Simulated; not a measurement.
# BN: one atom moved over a plane

This session takes BN and sets out to map the energy of atom 1 (B) over a plane.

Program: an electronic-structure code. Level of theory: DFT r2SCAN, scalar-relativistic, plane waves, PAW. These are calculated values, not measurements.

### 1 The starting structure

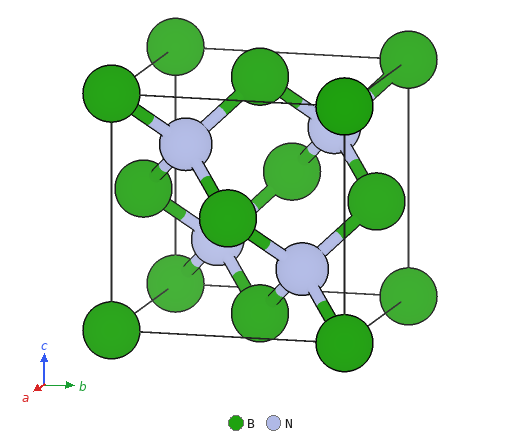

Start, viewed slightly off an axis; boron green, nitrogen light blue. Atoms on the faces are drawn again on the opposite ones. The cell drawn here is the conventional one.

Coordinates:

```cif
data_structure
_symmetry_space_group_name_H-M 'F-43m'
_symmetry_Int_Tables_number 216
_cell_length_a 3.6260
_cell_length_b 3.6260
_cell_length_c 3.6260
_cell_angle_alpha 90.000
_cell_angle_beta 90.000
_cell_angle_gamma 90.000
_cell_volume 47.67
loop_
_atom_site_label
_atom_site_type_symbol
_atom_site_symmetry_multiplicity
_atom_site_Wyckoff_symbol
_atom_site_fract_x
_atom_site_fract_y
_atom_site_fract_z
_atom_site_occupancy
B1 B 4 a 0.00000 0.00000 0.00000 1
N1 N 4 c 0.25000 0.25000 0.25000 1
```

It goes back to an entry of the Materials Project, which need not be the stable form.

The cell is taken as given, not relaxed at this level.

### 2 The scan: one atom moved over a plane

Atom 1 (B) is moved by p along (1.000, 0.000, 0.000) and q along (0.000, 1.000, 0.000) (Å), all else fixed; its images in the other cells move with it. Points alike by symmetry are run once.

### 3 Point p = -0.200, q = -0.200

input.yaml reads:

```yaml
crystal:
  lattice:
    - [0.0, 1.813001, 1.813001]
    - [1.813001, 0.0, 1.813001]
    - [1.813001, 1.813001, 0.0]
  atoms:
    - { symbol: B, position: [0.0, 0.0, -0.1103143352] }
    - { symbol: "N", position: [0.75, 0.75, 0.75] }
basis:
  ecutwfc: 500
kpoints:
  mp_grid: { grid: [12, 12, 12] }
hamiltonian:
  xc: r2scan
scf:
  occupations: { method: gaussian, width: 0.05 }
output:
  forces: true
  stress: true
  eigenvalues: true
```

The run is started by

```bash
dft run input.yaml --threads 1 --pin off --max-ram 2560MiB --backend cpu --events-out ev --progress --plain --runs-dir out
```

What it wrote:

```text
Warning: RAYON_NUM_THREADS=1 ignored (pool sized by the plan → 1); use --threads N
Engine: dft, x86_64-unknown-linux-gnu
Pseudopotentials: kind: paw
Pseudopotential: B, paw, valence charge 3, recommended cutoff 500 eV (meta_gga), B.paw
Pseudopotential: N, paw, valence charge 5, recommended cutoff 500 eV (meta_gga), N.paw
Functional definition: r2SCAN
  parameter k0 = 0.174
  parameter k1 = 0.065
  parameter a1 = 4.9479
  exchange = r2scan_x(k0 = k0, k1 = k1, a1 = a1)
  correlation = r2scan_c
Crystal: 2 atoms, lattice volume = 11.919 Å³
Basis set: ecut = 500 eV, 307 PW (Γ), exchange–correlation on 80×80×80 points (64 copies of the dense FFT grid, shifted against one another)
Bands: 8, of which v1, the nominal top of the filled ones, is band 4 counted from 1 (3 counted from 0)
Symmetry: 2 space group operations
Space group: Cm (ITA 8), of the structure as read, at distance tolerance 2.3e-5 Å
k-points: 476 of 1728 (time reversal used)
Non-local potential: B, projectors of the file, l = 0: 2, l = 1: 2, l = 2: 1
Non-local potential: N, projectors of the file, l = 0: 2, l = 1: 2, l = 2: 1
PAW form: soft (Blöchl's): semilocal exchange-correlation on the pseudo side does not see the compensation charge
PAW frozen core: B, regenerated for the run's functional (the file was generated under x = pbe(κ = 0.804, μ = 0.2195149727645171), c = pbe(β = 0.06672455060314922))
PAW frozen core: N, regenerated for the run's functional (the file was generated under x = pbe(κ = 0.804, μ = 0.2195149727645171), c = pbe(β = 0.06672455060314922))
PAW one-centre angular grid: B, 302 points (default); XC on 160 Gauss nodes
PAW one-centre angular grid: N, 302 points (default); XC on 160 Gauss nodes
Initial density: superposition of atomic densities (neutral atoms: chi_scale 0, normalization atom), corrected by the library's trained network
Initial wavefunctions: pseudopotential atomic-orbital guess
Functional: x = r2scan, c = r2scan; τ floored in thin density (d = 2e-4 eV/Å³)
SCF iter   1: F=—  HF=-542.983925 eV  |F-HF|=—  |Δ(HF+E_count)|=         —  Δρ=1.33e-2  dr2=1.65e-2  dr2_τ=3.56e-1  ethr=1.77e-3  ⟨swp⟩=4.7  Hψ=25181  notcnv=0
preconditioner: auto → none  [insulator: Δε(μ)=2.512 eV  Ē_g=21.188 eV  σ=0.050 eV  W_gap=1.00  n_scr=0 (ndim 8)  ℏωp=30.4 eV  f_vac=0.000  D(μ)=0.00/eV (n_scr^D=0)  ε∞_Penn≈3.1]
SCF iter   2: F=—  HF=-543.064444 eV  |F-HF|=—  |Δ(HF+E_count)|=   8.05e-2  Δρ=6.86e-3  dr2=1.99e-3  dr2_τ=3.39e-4  ethr=2.06e-4  ⟨swp⟩=2.0  Hψ=11424  notcnv=0
SCF iter   3: F=—  HF=-543.064964 eV  |F-HF|=—  |Δ(HF+E_count)|=   5.20e-4  Δρ=2.07e-3  dr2=1.81e-4  dr2_τ=3.64e-5  ethr=2.49e-5  ⟨swp⟩=1.1  Hψ=3894  notcnv=0
SCF iter   4: F=—  HF=-543.065029 eV  |F-HF|=—  |Δ(HF+E_count)|=   6.51e-5  Δρ=1.74e-4  dr2=1.86e-6  dr2_τ=2.62e-7  ethr=2.26e-6  ⟨swp⟩=2.0  Hψ=5401  notcnv=0
SCF iter   5: F=—  HF=-543.065029 eV  |F-HF|=—  |Δ(HF+E_count)|=   7.58e-8  Δρ=5.32e-5  dr2=2.26e-7  dr2_τ=1.37e-8  ethr=2.32e-8  ⟨swp⟩=2.4  Hψ=5491  notcnv=0
SCF iter   6: F=-543.065030 eV  HF=-543.065030 eV  |F-HF|=1.41e-9  |Δ(HF+E_count)|=   5.48e-8  Δρ=7.56e-6  dr2=1.91e-9  dr2_τ=4.96e-10  ethr=1.25e-9  ⟨swp⟩=5.0  Hψ=19040  notcnv=0
SCF 1 converged in 6 iterations: F = -543.065030 eV  dr2 = 1.91e-9
SCF converged after 6 iterations
Free energy (F): -543.065030 eV
Harris-Foulkes:  -543.065030 eV  (|F-HF|=1.41e-9)
Internal energy: -543.065030 eV  (E = F + TS)
E sigma→0 (E₀):  -543.065030 eV
Fermi energy:    13.476645 eV
--- Per-component energies (eV) ---
  E_band       = 20.565786
  E_kinetic    = 186.910454
  E_local      = -182.040709  (includes V_loc(G=0)·N_el)
  E_nonlocal   = 56.867605
  E_hartree    = 51.558064
  E_xc         = -92.308535
  E_vxc        = -127.826344  (∫ρ·V_xc dr)
  E_paw        = -209.791216  (= ΣΔE_a)
  E_vpaw       = -23.512891  (= ΣTr[D̂ρ^β])
  E_aug_tail   = 0.000020  (compensation charges beyond the density's cutoff)
  E_vtau       = 7.051628  (kinetic-family band-sum trace: ∫τ·v_τ [+ j·A + Jᵃ·Aᵃ] dr)
  E_ewald      = -354.212707
  E_core_change = -0.048007  (= ΣΔE_core)
  E_smearing   = -0.000000  (= −TS)
  E_closure    = 0.000000  (closes the sum)
  Σ components = -543.065030   (vs F -543.065030, Δ=0.00e0)
--- Forces (eV/Å), atoms counted from 1 ---
  atom   1  B      4.67512347     4.67512347     3.74951895
  atom   2  N     -4.67510203    -4.67510203    -3.74950056
  max |Σ_I F_I| component: 2.14e-5 eV/Å
--- Stress (GPa, compression-positive) ---
       16.007118      23.545887       3.851651
       23.545887      16.007118       3.851651
        3.851740       3.851740      23.875394
  P = ⅓ Tr σ = 18.6299 GPa (186.299 kbar)
--- Band table (eV; the first three rows and the last of 476) ---
  k-point 0: bands = ["-10.3861", "7.9542", "11.1915", "12.2214", "19.7133", "20.1231", "21.1385", "23.8499"]
  k-point 1: bands = ["-10.2115", "7.8236", "11.0769", "11.1629", "19.7762", "20.5145", "21.4983", "24.1069"]
  k-point 2: bands = ["-9.6956", "7.3535", "8.9879", "10.7906", "19.8639", "20.7493", "22.7047", "24.6465"]
  k-point 475: bands = ["-6.3987", "-0.7079", "8.2814", "10.1645", "20.1316", "22.6241", "25.5331", "27.4999"]
```

It took 2.9 s on 1 thread of AMD EPYC 9R45 (Zen 5), shared host; peak memory 0.43 GiB.

### 4 p = -0.200, q = 0.000

Changes to input.yaml since step 3:

```diff
@@ -6,3 +6,3 @@
   atoms:
-    - { symbol: B, position: [0.0, 0.0, -0.1103143352] }
+    - { symbol: B, position: [0.0551571676, -0.0551571676, -0.0551571676] }
     - { symbol: "N", position: [0.75, 0.75, 0.75] }
@@ -20 +20,5 @@
   eigenvalues: true
+  write_density: true
+  write_potential: true
+  elf: true
+  volumetric_format: npy
```

The run is started by

```bash
dft run input.yaml --threads 1 --pin off --max-ram 2560MiB --backend cpu --events-out ev --progress --plain --runs-dir out
```

What it wrote:

```text
[... 34 lines left out ...]
SCF 1 converged in 6 iterations: F = -543.551155 eV  dr2 = 1.39e-9
SCF converged after 6 iterations
Free energy (F): -543.551155 eV
Harris-Foulkes:  -543.551155 eV  (|F-HF|=1.07e-9)
Internal energy: -543.551155 eV  (E = F + TS)
E sigma→0 (E₀):  -543.551155 eV
Fermi energy:    13.735874 eV
--- Per-component energies (eV) ---
  E_band       = 20.882041
  E_kinetic    = 186.067337
  E_local      = -178.886735  (includes V_loc(G=0)·N_el)
  E_nonlocal   = 56.285886
  E_hartree    = 50.674526
  E_xc         = -92.229280
  E_vxc        = -127.682427  (∫ρ·V_xc dr)
  E_paw        = -209.581598  (= ΣΔE_a)
  E_vpaw       = -23.272080  (= ΣTr[D̂ρ^β])
  E_aug_tail   = 0.000021  (compensation charges beyond the density's cutoff)
  E_vtau       = 7.021192  (kinetic-family band-sum trace: ∫τ·v_τ [+ j·A + Jᵃ·Aᵃ] dr)
  E_ewald      = -355.833305
  E_core_change = -0.048007  (= ΣΔE_core)
  E_smearing   = -0.000000  (= −TS)
  E_closure    = -0.000000  (closes the sum)
  Σ components = -543.551155   (vs F -543.551155, Δ=0.00e0)
--- Forces (eV/Å), atoms counted from 1 ---
  atom   1  B      4.33190249     0.00000000    -0.00000000
  atom   2  N     -4.33187673    -0.00000000    -0.00000000
  max |Σ_I F_I| component: 2.58e-5 eV/Å
--- Stress (GPa, compression-positive) ---
        3.317939       0.000000      -0.000000
       -0.000000       7.434669       0.949733
       -0.000000       0.949733       7.434669
  P = ⅓ Tr σ = 6.0624 GPa (60.624 kbar)
--- Band table (eV; the first three rows and the last of 280) ---
  k-point 0: bands = ["-10.3508", "8.7031", "11.1964", "12.1059", "19.7804", "19.7861", "21.8773", "22.4140"]
  k-point 1: bands = ["-10.1764", "8.5744", "10.4453", "11.6568", "19.5765", "20.6161", "22.2290", "22.6834"]
  k-point 2: bands = ["-9.6606", "8.2255", "8.2458", "11.1945", "19.6007", "21.4159", "23.3276", "23.3410"]
  k-point 279: bands = ["-4.5996", "2.4118", "4.2564", "4.4982", "19.9657", "23.4365", "26.5694", "28.6664"]
```

It took 2.6 s on 1 thread of AMD EPYC 9R45 (Zen 5), shared host; peak memory 0.39 GiB.

The maps below are laid out on this run's own conventional cell (a, b, c = 2.564, 2.564, 3.626 Å).

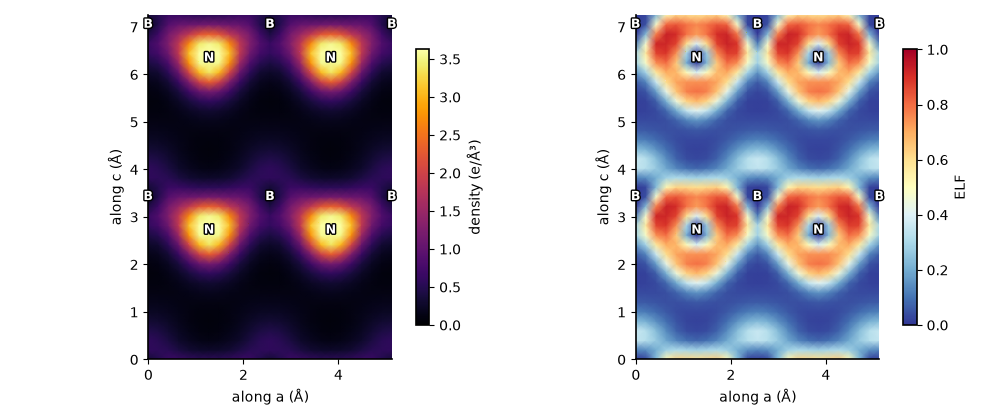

Density (left) and ELF (right) in a lattice plane of the grid's cell (edges 2.56 and 3.63 Å, at 0.000 of the third edge), which holds B and N. Only atoms in the plane are labelled. Both are smooth fields of the valence electrons: close to the nuclei they are not physical.

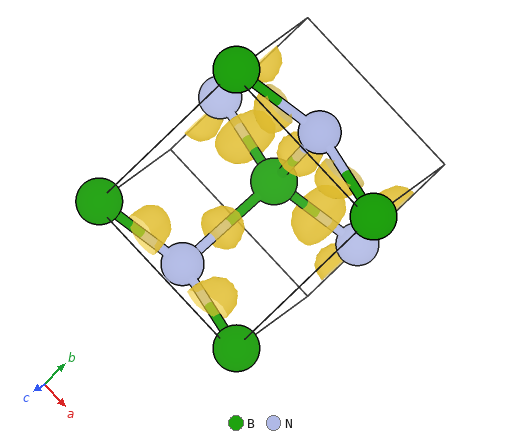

Surface of ELF = 0.85, drawn in one cell.

Maxima of ELF outside the ion cores: 0.93 on the N–B line, 0.7 Å from N.

(Part 1 of 2 ends here.)
